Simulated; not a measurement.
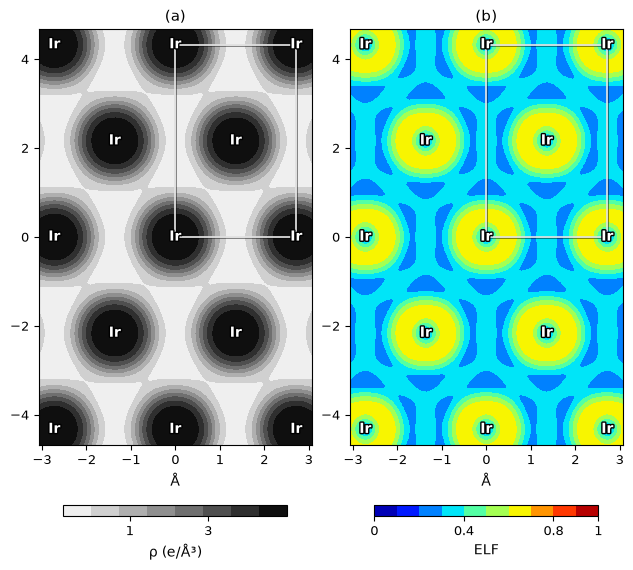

*Ir. (a) valence electron density; (b) electron localisation function on the (110) plane of the conventional cell.*

Space group I4/mmm; computed pressure about 54 GPa in this cell; computed without spin polarisation.

Theory: DFT LDA, scalar-relativistic, plane waves, PAW.

In a PAW calculation such maps are meaningful between the atoms, not at the nuclei.

Question: What does the map show?

Answer: The section cuts through Ir sites. Ir–Ir (2.56 Å): the density is about 0.58 e/Å³ at the midpoint; the ELF is about 0.35 at the midpoint. Ir–Ir (2.72 Å): ρ at the midpoint is about 0.47 e/Å³; the ELF is about 0.35 at the midpoint. Between the atoms the lowest density in this plane is 0.39 e/Å³. The features right at Ir lie inside the PAW spheres, where the map follows smoothed inner orbitals and isn't to be read closely.

Timing: the LDA single point behind this took 8.3 s (wall time) on one thread of AMD EPYC 7R43 (Zen 3), with a peak memory of 0.46 GiB. The host was shared with other jobs. The program was a development build.
